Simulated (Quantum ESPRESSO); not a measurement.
# Zone-centre vibrations of NaF

Villiaumite (NaF, space group Fm3̄m, No. 225), with a = 4.502 Å. The modes were computed with LDA in Quantum ESPRESSO (a plane-wave cutoff of 1197 eV and 8 × 8 × 8 k-points), at the computed lattice constants. Each line is drawn with a width of 8 cm⁻¹, chosen for the plot; the lines are those of transverse modes, and the longitudinal ones of polar modes lie higher.

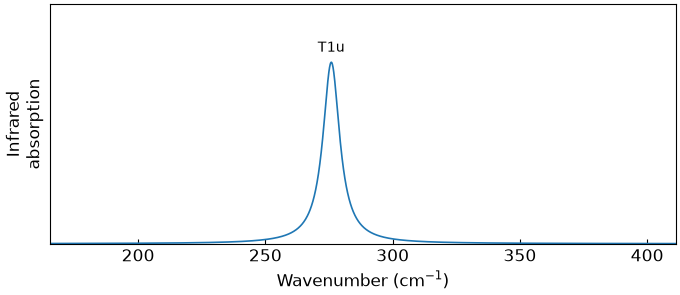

With two atoms in the primitive cell there are 3 optical modes. The two transverse ones lie at 275.9 cm⁻¹; the longitudinal one is lifted by its electric field.

Wall times in the study that this comes from, which may hold more runs than are used here (LDA, NaF, 2 atoms, k-mesh 8×8×8, cutoff 88 Ry), on shared hosts:

| program | run | hardware | wall time |
| --- | --- | --- | --- |
| Quantum ESPRESSO's pw.x | SCF | 4 MPI ranks of Intel Xeon at 2.70GHz | 4.8 s |
| Quantum ESPRESSO's ph.x | phonons by linear response | 4 MPI ranks of Intel Xeon at 2.70GHz | 40 s |
| Quantum ESPRESSO's dynmat.x | zone-centre modes, IR and Raman | 1 thread of Intel Xeon at 2.70GHz | 0.69 s |

Each time is that of one step. Some steps read the files of earlier runs, which need not all be listed here.

[This study's Quantum ESPRESSO runs used version 7.5.]
